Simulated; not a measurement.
Geometry relaxation of CoSi₂ (part 1 of 3)

System: CoSi₂ (15 atoms in the cell).
Method: DFT PBE, scalar-relativistic, plane waves, PAW, no spin polarisation.

The structure derives from an entry of the Crystallography Open Database. It belongs to a series of runs on one base structure; here: wire along [1 1 0], 15 atoms a period. Figures and captions count atoms from 1; the log counts them from 0 in places.

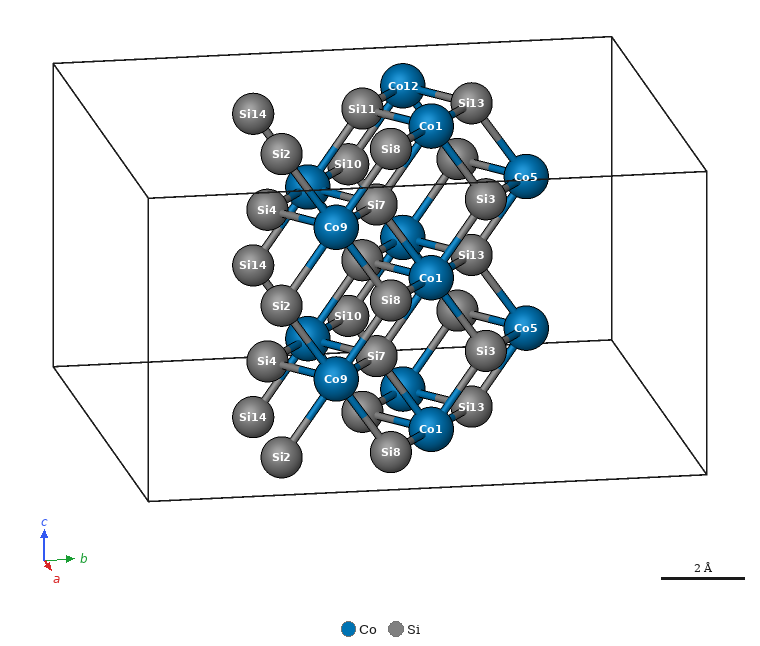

The input geometry (ball-and-stick view of the 2 repeat of the cell, with the vacuum cut short, seen slightly off an axis; atoms are numbered from 1 in the order of the input). An atom can appear more than once, as a periodic image.

**The input**
```yaml
crystal:
  lattice:
    - [14.7, 0.0, 0.0]
    - [0.0, 16.0, 0.0]
    - [0.0, 0.0, 3.7899819598]
  atoms:
    - { symbol: Co, position: [0.5644554755, 0.5418737804, 0.0] }
    - { symbol: Si, position: [0.6933664265, 0.2906310981, 0.0] }
    - { symbol: Si, position: [0.5644554755, 0.6256213411, 0.5] }
    - { symbol: Si, position: [0.5644554755, 0.2906310981, 0.5] }
    - { symbol: Co, position: [0.4355445245, 0.7093689019, 0.5] }
    - { symbol: Co, position: [0.4355445245, 0.3743786589, 0.5] }
    - { symbol: Si, position: [0.5644554755, 0.4581262196, 0.5] }
    - { symbol: Si, position: [0.6933664265, 0.4581262196, 0.0] }
    - { symbol: Co, position: [0.6933664265, 0.3743786589, 0.5] }
    - { symbol: Si, position: [0.3066335735, 0.4581262196, 0.5] }
    - { symbol: Si, position: [0.4355445245, 0.4581262196, 0.0] }
    - { symbol: Co, position: [0.3066335735, 0.5418737804, 0.0] }
    - { symbol: Si, position: [0.4355445245, 0.6256213411, 0.0] }
    - { symbol: Si, position: [0.4355445245, 0.2906310981, 0.0] }
    - { symbol: Si, position: [0.3066335735, 0.6256213411, 0.5] }
basis:
  ecutwfc: 420
kpoints:
  mp_grid: { grid: [1, 1, 14] }
hamiltonian:
  xc: pbe
scf:
  occupations: { method: gaussian, width: 0.05 }
output:
  forces: true
  stress: true
  eigenvalues: true
  populations: true
  write_density: true
  write_potential: true
  elf: true
  volumetric_format: npy
relax:
  adjacent_minimum: "off"
  f_tol: 0.02
  max_steps: 45
  cell: { fix: [a, b, alpha, beta, gamma], stress_tol: 0.03 }
```

Launched with:
```bash
dft run input.yaml --threads 4 --pin off --max-ram 11264MiB --backend cpu --events-out ev --progress --plain --runs-dir out
```

**Output**
```
Engine: dft, aarch64-unknown-linux-gnu
Pseudopotentials: kind: paw
Pseudopotential: Co, paw, valence charge 17, recommended cutoff 420 eV (normal), Co.paw
Pseudopotential: Si, paw, valence charge 4, recommended cutoff 420 eV (normal), Si.paw
Functional definition: PBE
  parameter kappa = 0.804
  parameter beta = 0.06672455060314922
  exchange = pbe_x(kappa = kappa, mu = beta*pi^2/3)
  correlation = pbe_c(beta = beta)
Crystal: 15 atoms, lattice volume = 891.404 Å³
Basis set: ecut = 420 eV, 17473 PW (Γ), exchange–correlation on 200×216×54 points (8 copies of the dense FFT grid, shifted against one another)
Bands: 78, of which v1, the nominal top of the filled ones, is band 63 counted from 1 (62 counted from 0)
Symmetry: 2 space group operations
Space group: Pm (ITA 6), of the structure as read, at distance tolerance 9.6e-5 Å
k-points: 8 of 14
Non-local potential: Co, projectors of the file, l = 0: 3, l = 1: 2, l = 2: 3, l = 3: 1
Non-local potential: Si, projectors of the file, l = 0: 2, l = 1: 2, l = 2: 2
PAW form: soft (Blöchl's): semilocal exchange-correlation on the pseudo side does not see the compensation charge
PAW one-centre angular grid: Co, 590 points (default); XC on 64 Gauss nodes
PAW one-centre angular grid: Si, 110 points (default); XC on 64 Gauss nodes
Initial density: superposition of atomic densities (neutral atoms: chi_scale 0, normalization atom), corrected by the library's trained network
Initial wavefunctions: pseudopotential atomic-orbital guess
Functional: x = pbe(κ = 0.804, μ = 0.2195149727645171), c = pbe(β = 0.06672455060314922)
SCF iter   1: F=—  HF=-31984.601708 eV  |F-HF|=—  |Δ(HF+E_count)|=         —  Δρ=1.36e-2  dr2=4.17e0  ethr=1.77e-3  ⟨swp⟩=9.4  Hψ=3183  notcnv=0  defer=9
preconditioner: auto → LDOS  [metal: Δε(μ)=0.039 eV  Ē_g=5.456 eV  σ=0.050 eV  W_gap=0.41  n_scr=112 (ndim 8)  ℏωp=11.5 eV  f_vac=0.647  D(μ)=8.63/eV (n_scr^D=32)  β→1.0]
SCF iter   2: F=—  HF=-31984.586516 eV  |F-HF|=—  |Δ(HF+E_count)|=   1.52e-2  Δρ=2.19e-2  dr2=6.62e0  ethr=1.77e-3  ⟨swp⟩=2.4  Hψ=911  notcnv=0  defer=64
SCF iter   3: F=—  HF=-31984.458566 eV  |F-HF|=—  |Δ(HF+E_count)|=   1.28e-1  Δρ=6.52e-3  dr2=5.55e-1  ethr=1.77e-3  ⟨swp⟩=2.0  Hψ=617  notcnv=0  defer=64
SCF iter   4: F=—  HF=-31984.475442 eV  |F-HF|=—  |Δ(HF+E_count)|=   1.69e-2  Δρ=2.01e-3  dr2=3.07e-2  ethr=4.44e-4  ⟨swp⟩=2.0  Hψ=657  notcnv=0  defer=64
SCF iter   5: F=—  HF=-31984.476615 eV  |F-HF|=—  |Δ(HF+E_count)|=   1.17e-3  Δρ=1.03e-3  dr2=7.29e-3  ethr=2.45e-5  ⟨swp⟩=2.0  Hψ=965  notcnv=0  defer=64
SCF iter   6: F=—  HF=-31984.476978 eV  |F-HF|=—  |Δ(HF+E_count)|=   3.63e-4  Δρ=4.65e-4  dr2=2.23e-3  ethr=5.83e-6  ⟨swp⟩=2.0  Hψ=832  notcnv=0  defer=64
SCF iter   7: F=—  HF=-31984.477400 eV  |F-HF|=—  |Δ(HF+E_count)|=   4.22e-4  Δρ=2.28e-4  dr2=7.29e-4  ethr=1.79e-6  ⟨swp⟩=1.5  Hψ=605  notcnv=0  defer=64
SCF iter   8: F=—  HF=-31984.477527 eV  |F-HF|=—  |Δ(HF+E_count)|=   1.27e-4  Δρ=8.04e-5  dr2=6.57e-5  ethr=5.83e-7  ⟨swp⟩=1.6  Hψ=677  notcnv=0  defer=64
SCF iter   9: F=—  HF=-31984.477349 eV  |F-HF|=—  |Δ(HF+E_count)|=   1.78e-4  Δρ=3.60e-5  dr2=1.42e-5  ethr=5.25e-8  ⟨swp⟩=1.9  Hψ=833  notcnv=0  defer=64
SCF iter  10: F=—  HF=-31984.477356 eV  |F-HF|=—  |Δ(HF+E_count)|=   7.67e-6  Δρ=1.42e-5  dr2=2.72e-6  ethr=1.14e-8  ⟨swp⟩=1.9  Hψ=688  notcnv=0  defer=64
SCF iter  11: F=—  HF=-31984.477358 eV  |F-HF|=—  |Δ(HF+E_count)|=   1.44e-6  Δρ=5.21e-6  dr2=2.77e-7  ethr=2.18e-9  ⟨swp⟩=2.1  Hψ=810  notcnv=0  defer=64
SCF iter  12: F=-31984.477358 eV  HF=-31984.477358 eV  |F-HF|=9.03e-8  |Δ(HF+E_count)|=   3.54e-7  Δρ=1.61e-6  dr2=3.66e-8  ethr=8.00e-11  ⟨swp⟩=25.2  Hψ=5532  notcnv=0
SCF 1 converged in 12 iterations: F = -31984.477358 eV  dr2 = 3.66e-8
  greatest PAW one-centre occupation: 1.001 electrons in one spin orbital (limit 2), on the Co atom at site 4 (counted from 0), in its partial waves of l = 1
relax step   1: F+E_penalty+E_count = -31984.47735820 eV  Δ(F+E_penalty+E_count) = +0.000e0 eV  max|allowed force component| = 9.952e-1 eV/Å  Δτ_max = 0.0000 Å  P = -1.602 GPa  Ω = 891.404 Å³  fix = [a, b, alpha, beta, gamma]  reactions: a -1.590, b -1.613 GPa; gamma +0.019 GPa/rad  (12 SCF iters, dr2 threshold 1.00e-7 eV, accepted)
Crystal: 15 atoms, lattice volume = 888.707 Å³
Basis set: ecut = 420 eV, 17409 PW (Γ), exchange–correlation on 200×216×54 points (8 copies of the dense FFT grid, shifted against one another)
Initial density: handed on by an earlier stage of this run
Initial wavefunctions: those handed on with the density
iter 1 solved again at ethr=2.19e-4 eV; its pass at ethr=3.10e-3 eV (dr2=2.74e-1 eV) is discarded
SCF iter   1: F=—  HF=-31984.873359 eV  |F-HF|=—  |Δ(HF+E_count)|=         —  Δρ=4.19e-3  dr2=2.87e-1  ethr=2.19e-4  ⟨swp⟩=4.5  Hψ=3151  notcnv=0  defer=1
preconditioner: auto → LDOS  [metal: Δε(μ)=0.026 eV  Ē_g=5.649 eV  σ=0.050 eV  W_gap=0.28  n_scr=112 (ndim 8)  ℏωp=11.5 eV  f_vac=0.658  D(μ)=12.66/eV (n_scr^D=46)  β→1.0]
SCF iter   2: F=—  HF=-31984.863551 eV  |F-HF|=—  |Δ(HF+E_count)|=   9.81e-3  Δρ=4.75e-3  dr2=2.41e-1  ethr=2.19e-4  ⟨swp⟩=3.9  Hψ=1355  notcnv=0  defer=14
SCF iter   3: F=—  HF=-31984.840061 eV  |F-HF|=—  |Δ(HF+E_count)|=   2.35e-2  Δρ=8.91e-4  dr2=7.00e-3  ethr=1.92e-4  ⟨swp⟩=2.5  Hψ=977  notcnv=0  defer=28
SCF iter   4: F=—  HF=-31984.842212 eV  |F-HF|=—  |Δ(HF+E_count)|=   2.15e-3  Δρ=9.10e-4  dr2=5.96e-3  ethr=5.60e-6  ⟨swp⟩=2.1  Hψ=992  notcnv=0  defer=29
SCF iter   5: F=—  HF=-31984.842892 eV  |F-HF|=—  |Δ(HF+E_count)|=   6.80e-4  Δρ=4.64e-4  dr2=1.81e-3  ethr=4.77e-6  ⟨swp⟩=1.4  Hψ=585  notcnv=0  defer=29
SCF iter   6: F=—  HF=-31984.843062 eV  |F-HF|=—  |Δ(HF+E_count)|=   1.70e-4  Δρ=1.17e-4  dr2=1.28e-4  ethr=1.45e-6  ⟨swp⟩=2.0  Hψ=697  notcnv=0  defer=29
SCF iter   7: F=—  HF=-31984.843075 eV  |F-HF|=—  |Δ(HF+E_count)|=   1.32e-5  Δρ=6.65e-5  dr2=3.11e-5  ethr=1.02e-7  ⟨swp⟩=2.0  Hψ=868  notcnv=0  defer=29
SCF iter   8: F=—  HF=-31984.843112 eV  |F-HF|=—  |Δ(HF+E_count)|=   3.69e-5  Δρ=4.02e-5  dr2=1.18e-5  ethr=2.49e-8  ⟨swp⟩=2.0  Hψ=803  notcnv=0  defer=29
SCF iter   9: F=-31984.843126 eV  HF=-31984.843123 eV  |F-HF|=3.28e-6  |Δ(HF+E_count)|=   1.12e-5  Δρ=9.70e-6  dr2=9.74e-7  ethr=1.20e-9  ⟨swp⟩=23.2  Hψ=6279  notcnv=0
the search or the solves at the SCF's close seem to have found levels that the self-consistency loop had missed (the run counts 1). By its estimate they hold under 1e-12 electrons; where the run keeps them, the occupations were computed again with them
SCF 2 converged in 9 iterations: F = -31984.843126 eV  dr2 = 9.74e-7
relax step   2: F+E_penalty+E_count = -31984.84312646 eV  Δ(F+E_penalty+E_count) = -3.658e-1 eV  max|allowed force component| = 5.978e-1 eV/Å  Δτ_max = 0.1039 Å  P = -0.727 GPa  Ω = 888.707 Å³  energy of the carried Pulay correction = +2.382e-4 eV  fix = [a, b, alpha, beta, gamma]  reactions: a -0.678, b -0.677 GPa; gamma -0.020 GPa/rad  (9 SCF iters, dr2 threshold 1.50e-6 eV, accepted)
Crystal: 15 atoms, lattice volume = 882.315 Å³
Basis set: ecut = 420 eV, 17253 PW (Γ), exchange–correlation on 200×216×54 points (8 copies of the dense FFT grid, shifted against one another)
iter 1 solved again at ethr=2.30e-4 eV; its pass at ethr=3.10e-3 eV (dr2=2.87e-1 eV) is discarded
SCF iter   1: F=—  HF=-31984.992963 eV  |F-HF|=—  |Δ(HF+E_count)|=         —  Δρ=4.15e-3  dr2=2.98e-1  ethr=2.30e-4  ⟨swp⟩=4.1  Hψ=2929  notcnv=0  defer=2
preconditioner: auto → LDOS  [metal: Δε(μ)=0.011 eV  Ē_g=5.806 eV  σ=0.050 eV  W_gap=0.12  n_scr=112 (ndim 8)  ℏωp=11.5 eV  f_vac=0.663  D(μ)=11.12/eV (n_scr^D=44)  β→1.0]
SCF iter   2: F=—  HF=-31984.984388 eV  |F-HF|=—  |Δ(HF+E_count)|=   8.58e-3  Δρ=5.29e-3  dr2=2.90e-1  ethr=2.30e-4  ⟨swp⟩=4.9  Hψ=1464  notcnv=0
SCF iter   3: F=—  HF=-31984.949319 eV  |F-HF|=—  |Δ(HF+E_count)|=   3.51e-2  Δρ=9.99e-4  dr2=9.37e-3  ethr=2.30e-4  ⟨swp⟩=3.2  Hψ=1031  notcnv=0  defer=7
SCF iter   4: F=—  HF=-31984.951732 eV  |F-HF|=—  |Δ(HF+E_count)|=   2.41e-3  Δρ=1.22e-3  dr2=1.17e-2  ethr=7.50e-6  ⟨swp⟩=2.4  Hψ=1155  notcnv=0  defer=34
SCF iter   5: F=—  HF=-31984.951694 eV  |F-HF|=—  |Δ(HF+E_count)|=   3.81e-5  Δρ=5.92e-4  dr2=3.07e-3  ethr=7.50e-6  ⟨swp⟩=2.1  Hψ=708  notcnv=0  defer=34
SCF iter   6: F=—  HF=-31984.951676 eV  |F-HF|=—  |Δ(HF+E_count)|=   1.79e-5  Δρ=2.34e-4  dr2=5.28e-4  ethr=2.45e-6  ⟨swp⟩=1.4  Hψ=655  notcnv=0  defer=34
SCF iter   7: F=—  HF=-31984.951674 eV  |F-HF|=—  |Δ(HF+E_count)|=   2.25e-6  Δρ=6.79e-5  dr2=3.17e-5  ethr=4.22e-7  ⟨swp⟩=2.1  Hψ=812  notcnv=0  defer=34
SCF iter   8: F=—  HF=-31984.951789 eV  |F-HF|=—  |Δ(HF+E_count)|=   1.15e-4  Δρ=5.96e-5  dr2=2.96e-5  ethr=2.54e-8  ⟨swp⟩=2.0  Hψ=840  notcnv=0  defer=34
SCF iter   9: F=—  HF=-31984.951802 eV  |F-HF|=—  |Δ(HF+E_count)|=   1.39e-5  Δρ=2.02e-5  dr2=4.16e-6  ethr=2.37e-8  ⟨swp⟩=1.1  Hψ=573  notcnv=0  defer=34
SCF iter  10: F=-31984.951812 eV  HF=-31984.951810 eV  |F-HF|=2.29e-6  |Δ(HF+E_count)|=   7.14e-6  Δρ=4.97e-6  dr2=2.74e-7  ethr=1.20e-9  ⟨swp⟩=23.2  Hψ=6071  notcnv=0
SCF 3 converged in 10 iterations: F = -31984.951812 eV  dr2 = 2.74e-7
relax step   3: F+E_penalty+E_count = -31984.95181191 eV  Δ(F+E_penalty+E_count) = -1.087e-1 eV  max|allowed force component| = 1.959e-1 eV/Å  Δτ_max = 0.0757 Å  P = +0.161 GPa  Ω = 882.315 Å³  energy of the carried Pulay correction = +8.059e-4 eV  fix = [a, b, alpha, beta, gamma]  reactions: a +0.185, b +0.149 GPa; gamma -0.020 GPa/rad  (10 SCF iters, dr2 threshold 1.50e-6 eV, accepted)
Crystal: 15 atoms, lattice volume = 883.087 Å³
Basis set: ecut = 420 eV, 17269 PW (Γ), exchange–correlation on 200×216×54 points (8 copies of the dense FFT grid, shifted against one another)
iter 1 solved again at ethr=1.39e-5 eV; its pass at ethr=3.10e-3 eV (dr2=1.74e-2 eV) is discarded
SCF iter   1: F=—  HF=-31984.962090 eV  |F-HF|=—  |Δ(HF+E_count)|=         —  Δρ=1.18e-3  dr2=1.78e-2  ethr=1.39e-5  ⟨swp⟩=2.5  Hψ=2523  notcnv=0  defer=1
preconditioner: auto → LDOS  [metal: Δε(μ)=0.022 eV  Ē_g=5.760 eV  σ=0.050 eV  W_gap=0.24  n_scr=112 (ndim 8)  ℏωp=11.5 eV  f_vac=0.662  D(μ)=11.77/eV (n_scr^D=44)  β→1.0]
SCF iter   2: F=—  HF=-31984.961125 eV  |F-HF|=—  |Δ(HF+E_count)|=   9.66e-4  Δρ=1.37e-3  dr2=1.85e-2  ethr=1.39e-5  ⟨swp⟩=2.1  Hψ=1080  notcnv=0
SCF iter   3: F=—  HF=-31984.959845 eV  |F-HF|=—  |Δ(HF+E_count)|=   1.28e-3  Δρ=2.03e-4  dr2=5.43e-4  ethr=1.39e-5  ⟨swp⟩=2.0  Hψ=940  notcnv=0
SCF iter   4: F=—  HF=-31984.959715 eV  |F-HF|=—  |Δ(HF+E_count)|=   1.29e-4  Δρ=2.77e-4  dr2=6.80e-4  ethr=4.35e-7  ⟨swp⟩=2.2  Hψ=972  notcnv=0
SCF iter   5: F=—  HF=-31984.959788 eV  |F-HF|=—  |Δ(HF+E_count)|=   7.30e-5  Δρ=1.29e-4  dr2=1.44e-4  ethr=4.35e-7  ⟨swp⟩=1.1  Hψ=625  notcnv=0
SCF iter   6: F=—  HF=-31984.959813 eV  |F-HF|=—  |Δ(HF+E_count)|=   2.47e-5  Δρ=5.41e-5  dr2=2.77e-5  ethr=1.15e-7  ⟨swp⟩=1.5  Hψ=639  notcnv=0
SCF iter   7: F=—  HF=-31984.959825 eV  |F-HF|=—  |Δ(HF+E_count)|=   1.18e-5  Δρ=1.57e-5  dr2=2.55e-6  ethr=2.22e-8  ⟨swp⟩=2.0  Hψ=758  notcnv=0
SCF iter   8: F=-31984.959832 eV  HF=-31984.959831 eV  |F-HF|=1.31e-6  |Δ(HF+E_count)|=   6.25e-6  Δρ=1.03e-5  dr2=9.26e-7  ethr=1.20e-9  ⟨swp⟩=21.2  Hψ=5941  notcnv=0
SCF 4 converged in 8 iterations: F = -31984.959832 eV  dr2 = 9.26e-7
relax step   4: F+E_penalty+E_count = -31984.95983246 eV  Δ(F+E_penalty+E_count) = -8.021e-3 eV  max|allowed force component| = 7.039e-2 eV/Å  Δτ_max = 0.0162 Å  P = +0.039 GPa  Ω = 883.087 Å³  energy of the carried Pulay correction = +7.371e-4 eV  fix = [a, b, alpha, beta, gamma]  reactions: a +0.039, b +0.049 GPa; gamma -0.010 GPa/rad  (8 SCF iters, dr2 threshold 1.50e-6 eV, accepted)
Crystal: 15 atoms, lattice volume = 883.442 Å³
iter 1 solved again at ethr=8.76e-6 eV; its pass at ethr=3.10e-3 eV (dr2=1.09e-2 eV) is discarded
SCF iter   1: F=—  HF=-31984.964109 eV  |F-HF|=—  |Δ(HF+E_count)|=         —  Δρ=9.04e-4  dr2=1.12e-2  ethr=8.76e-6  ⟨swp⟩=2.2  Hψ=2537  notcnv=0
preconditioner: auto → LDOS  [metal: Δε(μ)=0.012 eV  Ē_g=5.753 eV  σ=0.050 eV  W_gap=0.14  n_scr=112 (ndim 8)  ℏωp=11.5 eV  f_vac=0.662  D(μ)=11.46/eV (n_scr^D=44)  β→1.0]
SCF iter   2: F=—  HF=-31984.963175 eV  |F-HF|=—  |Δ(HF+E_count)|=   9.34e-4  Δρ=7.30e-4  dr2=5.89e-3  ethr=8.76e-6  ⟨swp⟩=2.0  Hψ=1062  notcnv=0
SCF iter   3: F=—  HF=-31984.962817 eV  |F-HF|=—  |Δ(HF+E_count)|=   3.58e-4  Δρ=3.70e-4  dr2=1.15e-3  ethr=4.71e-6  ⟨swp⟩=2.0  Hψ=1034  notcnv=0
SCF iter   4: F=—  HF=-31984.962861 eV  |F-HF|=—  |Δ(HF+E_count)|=   4.42e-5  Δρ=1.58e-4  dr2=2.81e-4  ethr=9.18e-7  ⟨swp⟩=2.0  Hψ=893  notcnv=0
SCF iter   5: F=—  HF=-31984.962632 eV  |F-HF|=—  |Δ(HF+E_count)|=   2.29e-4  Δρ=8.56e-5  dr2=7.99e-5  ethr=2.25e-7  ⟨swp⟩=1.8  Hψ=747  notcnv=0
SCF iter   6: F=—  HF=-31984.962657 eV  |F-HF|=—  |Δ(HF+E_count)|=   2.44e-5  Δρ=5.61e-5  dr2=2.84e-5  ethr=6.39e-8  ⟨swp⟩=1.4  Hψ=668  notcnv=0
SCF iter   7: F=—  HF=-31984.962668 eV  |F-HF|=—  |Δ(HF+E_count)|=   1.10e-5  Δρ=2.46e-5  dr2=4.77e-6  ethr=2.27e-8  ⟨swp⟩=1.5  Hψ=695  notcnv=0
SCF iter   8: F=—  HF=-31984.962673 eV  |F-HF|=—  |Δ(HF+E_count)|=   5.78e-6  Δρ=6.96e-6  dr2=3.57e-7  ethr=3.82e-9  ⟨swp⟩=1.9  Hψ=811  notcnv=0
SCF iter   9: F=-31984.962677 eV  HF=-31984.962677 eV  |F-HF|=1.11e-7  |Δ(HF+E_count)|=   3.16e-6  Δρ=3.89e-6  dr2=1.04e-7  ethr=2.48e-10  ⟨swp⟩=20.2  Hψ=5675  notcnv=0
SCF 5 converged in 9 iterations: F = -31984.962677 eV  dr2 = 1.04e-7
relax step   5: F+E_penalty+E_count = -31984.96267668 eV  Δ(F+E_penalty+E_count) = -2.844e-3 eV  max|allowed force component| = 4.649e-2 eV/Å  Δτ_max = 0.0155 Å  P = -0.012 GPa  Ω = 883.442 Å³  energy of the carried Pulay correction = +7.055e-4 eV  fix = [a, b, alpha, beta, gamma]  reactions: a -0.007, b -0.006 GPa; gamma -0.002 GPa/rad  (9 SCF iters, dr2 threshold 3.10e-7 eV, accepted)
Crystal: 15 atoms, lattice volume = 883.275 Å³
iter 1 solved again at ethr=1.93e-6 eV; its pass at ethr=3.10e-3 eV (dr2=2.41e-3 eV) is discarded
```

Timing: the PBE cell relaxation behind this (15 atoms in its input) took 3.4 min of wall time on 4 threads of Arm Neoverse V2, with a peak memory of 1.8 GiB. The host was shared with other jobs. The program was a development build.
